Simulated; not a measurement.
# Reflectivity of IrO₂

IrO₂ (space group P4₂/mnm, No. 136), with a = 4.505 Å and c = 3.159 Å. The program computed the response with r²SCAN, for independent particles, on a mesh of 6 × 6 × 8 k-points. The carriers enter as a Drude term with a damping of 0.05 eV, which is set by hand. The field points along the optic axis.

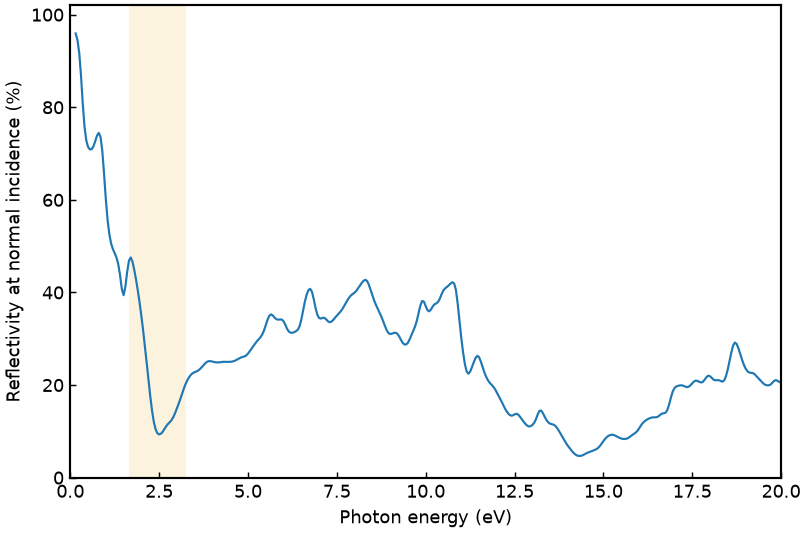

At 0.5 eV the metal reflects 71 % of the light. Within the visible range (shaded) the value runs between 9 and 47 %. Reflectivity falls under one half at 1.2 eV. The carriers alone would have a plasma energy of 3.1 eV; transitions between bands shape the curve as well.

The mesh is coarse for a metal, so the part at low energy may not be settled. Local fields are left out. Spin–orbit coupling, sizeable for Ir, isn't included.

Run time: 68 s on 4 threads of Arm Neoverse V1, shared host (SCF and optical response, r2SCAN, IrO2, 6 atoms, k-mesh 5×5×7, cutoff 500 eV, dense mesh 6×6×8).
